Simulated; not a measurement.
# Br_i (9-fold void) (0) in a 72-atom cell of SrBr2 (Pnma), part 2 of 2

How does the lattice of SrBr2 (Pnma) respond to Br_i (9-fold void) at charge 0, and which states lie at the filling edge? The model is a cell of 72 host atoms with 1 Br put in.

Plane-wave PAW DFT, PBEsol; relaxation and single points of a defect supercell.

So far: Set-up; Relaxation, PBEsol.

## 2. Relaxation, PBEsol (continued)

Level of this step: plane-wave PAW DFT, PBEsol; relaxation of all atoms of a defect supercell; PAW set soft_1.

Step by step:

| step | energy less that of the first step (eV) | largest force component (eV/Å) |
| --- | --- | --- |
| 1 | 0.0000 | 0.6860 |
| 2 | -0.6466 | 0.2691 |
| 3 | -0.7219 | 0.1969 |
| 4 | -0.7515 | 0.0950 |
| 5 | -0.7528 | 0.1736 |
| 6 | -0.7668 | 0.0405 |
| 7 | -0.7679 | 0.0157 |

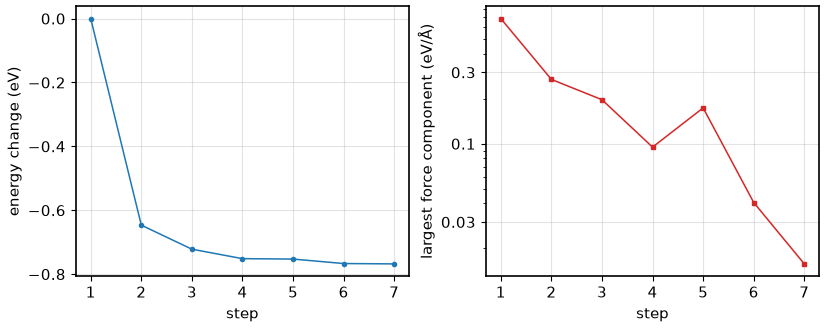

Energy and largest force along the relaxation.

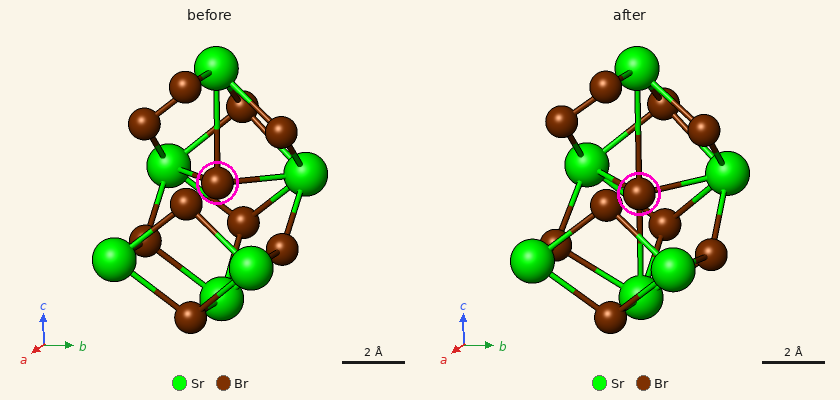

Before and after: the atoms that start within 5 Å of the centre. Br73, which moves most, is ringed if it is among them.

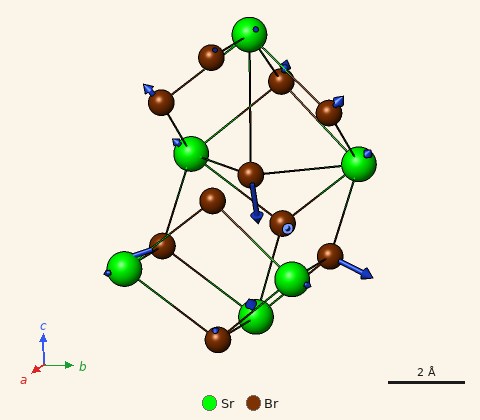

Displacements in the relaxation from the typed sites near the centre, exaggerated, the mean shift taken out; the longest in the cell stands for 0.39 Å.

The atoms that moved most (Å, from the sites as typed, ahead of the random displacement, the mean shift of all atoms taken out):

| atom | dx | dy | dz | length |
| --- | --- | --- | --- | --- |
| Br73 | -0.140 | -0.004 | -0.368 | 0.394 |
| Br29 | 0.060 | -0.315 | -0.116 | 0.341 |
| Br53 | 0.061 | 0.310 | -0.111 | 0.335 |
| Br72 | 0.027 | 0.088 | 0.099 | 0.135 |
| Br12 | 0.038 | -0.003 | -0.127 | 0.132 |
| Sr51 | 0.083 | -0.002 | 0.100 | 0.130 |
| Br48 | 0.027 | -0.081 | 0.096 | 0.129 |
| Br55 | -0.109 | 0.002 | -0.066 | 0.127 |

The largest force component ends at 0.0157 eV/Å, within the tolerance of 0.02 eV/Å. The energy fell by 0.77 eV, counted from the randomly displaced start.

Neighbours of Br73 at the end:

| atom | distance (Å) |
| --- | --- |
| Br55 | 2.938 |
| Sr26 | 3.032 |
| Sr50 | 3.038 |
| Br29 | 3.229 |
| Br53 | 3.229 |
| Br57 | 3.301 |
| Br48 | 3.433 |
| Sr51 | 3.439 |
| Br72 | 3.445 |

## 3. Levels and charges at this geometry

The relaxed structure is kept and the sampling changed to a 2×2×2 shifted mesh. This run also reports how far each state near the gap is spread, and the spin density at the nuclei.

The sampling is now a 2×2×2 shifted mesh.

File q0_M1.point/input.yaml:

```yaml
crystal:
  checkpoint: "../q0_M1.relax.run"
  host: checkpoint
basis:
  ecutwfc: 420
  xc_grid: 2
hamiltonian:
  xc: pbesol
  pseudopotentials: { kind: paw, paw: { folder: soft_1 }, xc_functional: pbe }
kpoints:
  mp_grid: { grid: [2, 2, 2], shift: [0.5, 0.5, 0.5] }
magnetization:
  spin_polarized: true
  initial_magnetization: 1
  spin_locking: { lock_magnetization: hard }
scf:
  occupations: { method: fermi_dirac, width: 0.01 }
  max_iter: 60
output:
  forces: true
  eigenvalues: true
  charged_corrections:
    epsilon: [3.26, 3.26, 3.29]
    static_epsilon: [6.43, 6.55, 6.35]
    defect_position: [0.345408, 0.75, 0.435456]
  eigenstates: { localisation: true }
  populations: true
  efg: {}
checkpoint:
  read: "../q0_M1.relax.run"
  write: "../q0_M1.point.run"
  compress: false
  write_wavefunctions: false
  write_every: 100000
```

Launch:

```
$ dft run input.yaml --threads 4 --pin off --max-ram 15073MiB --backend cpu --events-out ev --progress --plain --runs-dir out
```

Numbers of over 12 decimals in the logs are rounded to 6 here.

The program printed:

```text
[...]
crystal.checkpoint: the structure is that of <dir>, a `relax` run, at its step 7: its result, under pbesol at a charge of 0 e; 73 atoms read, 0 with a starting moment; crystal.structure_sha256 for this input is
Sr: output.efg is read without spin–orbit coupling, which moves field gradients at and beside such atoms by some per cent and up to a factor of two; PAW files take it under magnetization.noncollinear and magnetization.spin_orbit
[...]
Crystal: 73 atoms, lattice volume = 2431.172 Å³
Basis set: ecut = 420 eV, 47533 PW (Γ), exchange–correlation on 160×192×216 points (8 copies of the dense FFT grid, shifted against one another)
Bands: 365, of which v1, the nominal top of the filled ones, is band 292 counted from 1 (291 counted from 0)
Symmetry: 1 space group operations
[...]
k-points: 4 of 8 (time reversal used)
[...]
Stability of the state it starts from, as read at its close in the collinear treatment: not read negative (Ritz values of 1 − χ₀K, real part plus size of imaginary part, from 0.96 to 1.4, by its mixing steps under no symmetry); [...]
Starting moments: Σ|m| = 1 μB on 73 of 73 sites; this step starts from the density that it was given
[...]
iter 1 solved again at ethr=4.95e-8 eV; its pass at ethr=3.10e-3 eV (dr2=2.89e-4 eV) is discarded
[...]
SCF iter   4: F=-218054.489916 eV  HF=-218054.489916 eV  |F-HF|=2.27e-9  |Δ(HF+E_count)|=   2.56e-8  Δρ=2.28e-7 (↑2.28e-7 ↓2.06e-7)  dr2=5.21e-9  dr2_m=3.39e-10  M=1.000 μB ∫|m|=1.076 μB  ethr=7.29e-12  ⟨swp⟩=3.5  Hψ=7528  notcnv=0
SCF 1 converged in 4 iterations: F = -218054.489916 eV  dr2 = 5.21e-9
[...]
SCF converged after 4 iterations
Magnetization: 1.0000 μB (292.0000 up, 291.0000 down)
Absolute magnetization: 1.0604 μB (∫|ρ↑−ρ↓|, with the PAW one-centre terms)
[...]
Per-site moments (μB) at R_I (Å): [(0.000279387, 1.255420), (2.3754543979104673e-6, 1.250169), (4.876383402717708e-6, 1.219187), [... 70 left out ...]
Free energy (F): -218054.489916 eV
[...]
Internal energy: -218054.489916 eV  (E = F + TS)
E sigma→0 (E₀):  -218054.489916 eV
Fermi energy:    3.502664 (↑ 5.523277, ↓ 3.441742) eV
[...]
--- Forces (eV/Å), atoms counted from 1 ---
  atom   1  Sr    -0.00083496    -0.00009603    -0.00115985
  atom   2  Sr     0.00174805     0.00088213     0.00044710
  [... 23 atoms left out ...]
  atom  26  Sr     0.00067212    -0.01184416     0.00762389
  [... 2 atoms left out ...]
  atom  29  Br    -0.00350723    -0.00145452     0.00090695
  [... 18 atoms left out ...]
  atom  48  Br    -0.00493430    -0.00487996     0.00515805
  [... 1 atom left out ...]
  atom  50  Sr     0.00201539     0.00594369     0.00107262
  [... 2 atoms left out ...]
  atom  53  Br    -0.00444103     0.00500980    -0.00348439
  [... 1 atom left out ...]
  atom  55  Br     0.00074110     0.00036285     0.00236348
  [... 1 atom left out ...]
  atom  57  Br    -0.01214383    -0.00058367     0.00039230
  [... 10 atoms left out ...]
  atom  68  Br     0.00467124    -0.00053960    -0.00064711
  [... 3 atoms left out ...]
  atom  72  Br    -0.00224976    -0.00349371    -0.00213626
  atom  73  Br     0.01582369     0.01012396    -0.00948808
  max |Σ_I F_I| component: 9.96e-6 eV/Å
--- PAW observables at the nuclei: V_zz in 10²¹ V/m², potentials from the cell's mean, atoms counted from 1 ---
  [... 50 lines on atoms farther from the defect left out ...]
  atom  26  Sr V_zz =    -3.670107   η = 0.3732   by run symmetry: allowed
            electrostatic potential = -5505.770065 V   contact ρ = 413722.609759 e/Å³   contact ρ_s (e/Å³): all electrons -0.054633, valence -0.054219
  [... 4 lines on atoms farther from the defect left out ...]
  atom  29  Br V_zz =    -5.267958   η = 0.9073   by run symmetry: allowed
[...]
atom  48  Br V_zz =    -4.414583   η = 0.2211   by run symmetry: allowed
[...]
atom  50  Sr V_zz =    -3.606323   η = 0.3811   by run symmetry: allowed
[...]
atom  53  Br V_zz =    -5.218339   η = 0.9130   by run symmetry: allowed
[...]
atom  55  Br V_zz =   +27.207259   η = 0.0321   by run symmetry: allowed
[...]
atom  57  Br V_zz =    +5.145250   η = 0.4542   by run symmetry: allowed
[...]
atom  68  Br V_zz =    -4.335570   η = 0.8215   by run symmetry: allowed
[...]
atom  72  Br V_zz =    -4.350619   η = 0.2411   by run symmetry: allowed
[...]
atom  73  Br V_zz =   +47.933876   η = 0.0116   by run symmetry: allowed
[...]
--- Band table (eV; the first three rows and the last of 8) ---
[...]
[... further k-points left out ...]
--- Löwdin populations: 73 sites ---
  site symbol       q [e]    m [muB]
     0     Sr      8.4084     0.0002
     1     Sr      8.4081    -0.0000
  [... 23 atoms left out ...]
    25     Sr      8.4089    -0.0010
  [... 2 atoms left out ...]
    28     Br      7.6725     0.0028
  [... 18 atoms left out ...]
    47     Br      7.6636     0.0205
  [... 1 atom left out ...]
    49     Sr      8.4090    -0.0010
  [... 2 atoms left out ...]
    52     Br      7.6723     0.0031
  [... 1 atom left out ...]
    54     Br      7.4230     0.3502
  [... 1 atom left out ...]
    56     Br      7.6175     0.0895
  [... 10 atoms left out ...]
    67     Br      7.6777     0.0009
  [... 3 atoms left out ...]
    71     Br      7.6646     0.0190
    72     Br      7.3169     0.4731
  spilling = 0.009768 (of n_electrons = 583.000000)
```

Run time: 7.1 min. Hardware: 4 threads of Intel Xeon Platinum 8259CL at 2.50GHz (Skylake/Cascade Lake), shared host; peak memory 9.9 GiB; 28 min of CPU time.

In the SCF lines HF is the Harris–Foulkes energy and dr2 the Hartree energy of the density residual, in eV; the loop may stop once dr2 is under the threshold and the program's other checks hold. Hψ counts applications of the Hamiltonian.

Under PBEsol at a 2×2×2 shifted mesh the largest force component on this structure is 0.02 eV/Å.

From eigenstates.tsv, first k-point; energies on the run's zero. The participation number counts the atoms that a state is spread over, of 73; bands count from 0.

| spin | band | energy (eV) | occupation | participation | largest share on | share |
| --- | --- | --- | --- | --- | --- | --- |
| down | 285 | 2.785 | 1.00 | 22.5 | Br7 | 0.12 |
| down | 286 | 2.795 | 1.00 | 25.7 | Br31 | 0.09 |
| down | 287 | 2.828 | 1.00 | 26.9 | Br7 | 0.10 |
| down | 288 | 2.870 | 1.00 | 27.8 | Br7 | 0.09 |
| down | 289 | 3.073 | 1.00 | 6.7 | Br73 | 0.32 |
| down | 290 | 3.109 | 1.00 | 6.5 | Br73 | 0.31 |
| down | 291 | 3.775 | 0.00 | 3.2 | Br73 | 0.44 |
| down | 292 | 7.818 | 0.00 | 71.6 | Sr50 | 0.02 |
| down | 293 | 7.955 | 0.00 | 62.6 | Sr3 | 0.03 |
| down | 294 | 8.012 | 0.00 | 60.1 | Sr52 | 0.03 |
| down | 295 | 8.043 | 0.00 | 55.5 | Sr28 | 0.05 |
| up | 286 | 2.793 | 1.00 | 26.6 | Br36 | 0.09 |
| up | 287 | 2.824 | 1.00 | 26.7 | Br7 | 0.11 |
| up | 288 | 2.865 | 1.00 | 28.8 | Br7 | 0.08 |
| up | 289 | 2.997 | 1.00 | 8.3 | Br73 | 0.27 |
| up | 290 | 3.040 | 1.00 | 8.0 | Br73 | 0.26 |
| up | 291 | 3.230 | 1.00 | 4.3 | Br73 | 0.36 |
| up | 292 | 7.816 | 0.00 | 71.6 | Sr50 | 0.02 |
| up | 293 | 7.953 | 0.00 | 62.5 | Sr3 | 0.03 |
| up | 294 | 8.010 | 0.00 | 60.0 | Sr52 | 0.03 |
| up | 295 | 8.041 | 0.00 | 55.6 | Sr28 | 0.05 |
| up | 296 | 8.090 | 0.00 | 55.9 | Sr14 | 0.04 |

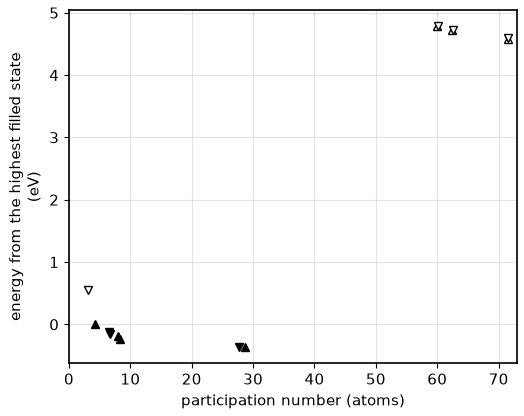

States next to the filling edge at the first k-point: energy against spread. Filled marks are occupied, open marks empty; triangles up and down are the spins.

Under PBEsol at the first k-point of a 2×2×2 shifted mesh, the highest filled state is spin up, spread over 4 of 73 atoms, and the lowest empty one, 0.54 eV above it, is spin down, spread over 3 of 73 atoms.

Löwdin populations of the atoms near the centre, and their excess over far atoms of the same element, which can also hold differences between inequivalent host sites (the log counts sites from 0):

| atom | distance from the centre (Å) | electrons | excess |
| --- | --- | --- | --- |
| Br73 | 0.39 | 7.317 | -0.362 |
| Sr26 | 3.09 | 8.409 | 0.001 |
| Sr50 | 3.10 | 8.409 | 0.001 |
| Br57 | 3.14 | 7.618 | -0.061 |
| Br48 | 3.17 | 7.664 | -0.015 |
| Br72 | 3.19 | 7.665 | -0.014 |
| Br55 | 3.26 | 7.423 | -0.255 |
| Br68 | 3.38 | 7.678 | -0.001 |

The largest moments in the atoms' spheres: Br73 0.40, Br55 0.29, Br57 0.08, Br48 0.02, Br72 0.02, Br58 0.01 μB.

Isotropic hyperfine couplings from the contact spin densities (Fermi contact term with core polarisation, no dipolar part), the largest:

| atom | isotope | distance from the centre (Å) | contact spin density (e/Å³) | A (MHz) |
| --- | --- | --- | --- | --- |
| Br57 | 79Br | 3.14 | 0.523 | 87.2 |
| Br55 | 79Br | 3.26 | 0.290 | 48.3 |
| Br48 | 79Br | 3.17 | 0.0862 | 14.4 |
| Br72 | 79Br | 3.19 | 0.0797 | 13.3 |
| Br73 | 79Br | 0.39 | -0.0595 | -9.9 |
| Br58 | 79Br | 6.87 | 0.0538 | 9.0 |
| Br34 | 79Br | 6.87 | 0.0528 | 8.8 |
| Br56 | 79Br | 6.31 | 0.0304 | 5.1 |
| Br29 | 79Br | 3.40 | -0.0225 | -3.7 |
| Br53 | 79Br | 3.41 | -0.0213 | -3.5 |

From the caveats of place-levels on the PBEsol run of this state at a 2×2×2 shifted mesh, each cut to its opening words:

- charge 0 (1 μB): its displacements don't fall off away from the defect: farther atoms stand 0.03 Å off the host's places
- charge 0 (1 μB): flagged: stability check not made

## 4. What came out

| Item | Value |
| --- | --- |
| charge | 0 |
| total moment | 1.00 μB, locked in the input |
| energy gained in the first finished relaxation of this state as set up | 0.77 eV, from the start as set up |
| largest displacement from the places given at the start | 0.39 Å |
| neighbours of Br73 | Br 2.94, Sr 3.03, Sr 3.04, Br 3.23, Br 3.23, Br 3.30 Å |
| highest filled state at the first k-point | spin up, spread over 4 of 73 atoms |
| lowest empty state at the first k-point | 0.54 eV above it, spin down, spread over 3 of 73 atoms |
| largest moment in an atom's sphere | 0.40 μB on Br73 |
| largest contact hyperfine coupling | 87 MHz (79Br, Br57) |

At charge 0 the cell relaxes by 0.77 eV from its start (a figure that depends in part on that start) in its first finished relaxation; after the last one (PBEsol) atoms stand up to 0.39 Å from the places given at the start; at the first k-point the highest filled state is spread over 4 of 73 atoms and the lowest empty one lies 0.54 eV above it. place-levels (PBEsol) holds charge 0 at 1 μB, and puts (+1/0) at 0.49 eV and (0/−1) at 0.95 eV above the valence top, with a gap of 4.42 eV. The energy fell by 0.768 eV from the randomly displaced start; against the sites as typed, Br73 ends farthest off, by 0.39 Å, once the mean shift is taken out. What this leaves open: PBEsol makes the gap too small and tends to spread out bound carriers.

[Logs are printed without paths, hosts, clocks, repeated set-up lines and the standing remarks that a program may print on its own settings, such as how far it seeks lower states.]

[Hosts, paths, dates, database ids (printed as entryN), source tags and the programs' standing remarks are cut or masked in the printed files.]

[A defect's name tells the site on which it was built; relaxed atoms can leave that site.]

[For some hosts the program warned that the k-mesh of the response run may be too coarse for force constants and the static dielectric constant; such warnings are not shown here.]
